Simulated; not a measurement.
**Single-point calculation, with input and output: CH6BFGe**

The run: single-point calculation of CH6BFGe, SMILES FB[CH2][GeH3]. Method and program: RKS r2SCANh-D4/def2-TZVPP.

The geometry comes from this level: PBE0-D4/def2-TZVP.

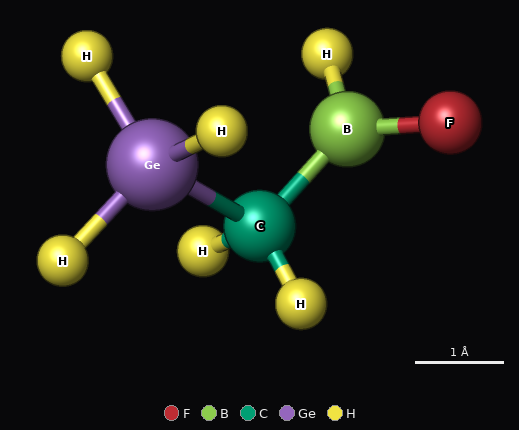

The input geometry (ball-and-stick view, seen at a tilt). Sticks mark near contacts. Bond lengths as drawn: B–C 1.54 Å, B–F 1.33 Å, B–H 1.20 Å, C–Ge 1.98 Å, C–H 1.09 Å and Ge–H 1.54 Å.

## Input
```yaml
crystal:
  periodic: [false, false, false]
  atoms:
    - {symbol: F, position_ang: [-1.317283, 0.118379, 2.065658]}
    - {symbol: B, position_ang: [-1.331887, 0.284242, 0.746160]}
    - {symbol: C, position_ang: [-0.083111, 0.823511, 0.026010]}
    - {symbol: Ge, position_ang: [1.011220, -0.710473, -0.577676]}
    - {symbol: H, position_ang: [-2.335232, -0.053196, 0.178653]}
    - {symbol: H, position_ang: [0.564632, 1.426423, 0.666647]}
    - {symbol: H, position_ang: [-0.328502, 1.372269, -0.885840]}
    - {symbol: H, position_ang: [0.192616, -1.607559, -1.520008]}
    - {symbol: H, position_ang: [2.237151, -0.169832, -1.330399]}
    - {symbol: H, position_ang: [1.473597, -1.534764, 0.633591]}
basis:
  gaussian: {orbitals: def2-TZVPP}
hamiltonian: {xc: {name: r2SCANh}, dispersion: d4}
output: {orbitals: {seedname: orbitals}}
```

## The program's output
```
Functional definition: r2SCANh
  name "r2SCANh"
  cite "Bursch, Neugebauer, Ehlert & Grimme, J. Chem. Phys. 156, 134105 (2022) doi:10.1063/5.0086040"
  cite "Furness, Kaplan, Ning, Perdew & Sun, J. Phys. Chem. Lett. 11, 8208 (2020) doi:10.1021/acs.jpclett.0c02405"
  cite "Furness, Kaplan, Ning, Perdew & Sun, J. Phys. Chem. Lett. 11, 9248 (2020) doi:10.1021/acs.jpclett.0c03077"
  parent r2scan
  parameter a = 0.1
  parameter k0 = 0.174
  parameter k1 = 0.065
  parameter a1 = 4.9479
  exchange = (1 - a)*r2scan_x(k0 = k0, k1 = k1, a1 = a1) + a*exact_x
  correlation = r2scan_c
1236 factors; their error is unknown
mean field evaluation 1: about -61039.9619 eV, gradient 5.7e1 eV
mean field evaluation 2: about -61035.0846 eV, gradient 7.0e1 eV
mean field evaluation 4: about -61046.5077 eV, gradient 1.9e0 eV
mean field evaluation 8: about -61046.5177 eV, gradient 9.1e-2 eV
mean field evaluation 16: about -61046.6137 eV, gradient 6.0e-5 eV
mean field -61046.61370496 eV, -2243.4216747765 hartree, gradient 6.0e-5 eV, S^2 0.000000; 0 other end points of the search recorded, 0 dependent functions left out
reference -61046.61371663 eV, -2243.4216752050 hartree; 29, 29 occupied and 196, 196 virtual orbitals, 1236 factors
Total energy: -61046.65732637 eV, -2243.4232778335 hartree
```

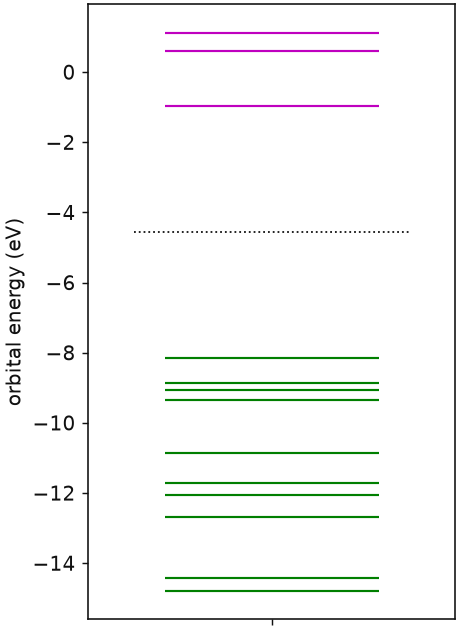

Orbital energies near the frontier; the dotted line parts filled from empty levels, and levels within 0.02 eV of each other stand side by side. Highest filled −8.16 eV, lowest empty −0.97 eV, 7.19 eV apart.

## Summary

| quantity | value |
| --- | --- |
| outcome | converged |
| total energy | −61046.6573 eV |
| mean-field energy | −61046.6137 eV |
| dispersion energy | −0.0436 eV |
| SCF solution under orbital rotations | stable |
| HOMO | −8.16 eV |
| LUMO | −0.97 eV |
| hardware | 4 threads of Oxide Virtual Turin-like, 27 GiB of memory available, shared host |
| wall time | 7 s (CPU time 17 s) |
| peak memory | 0.55 GiB |
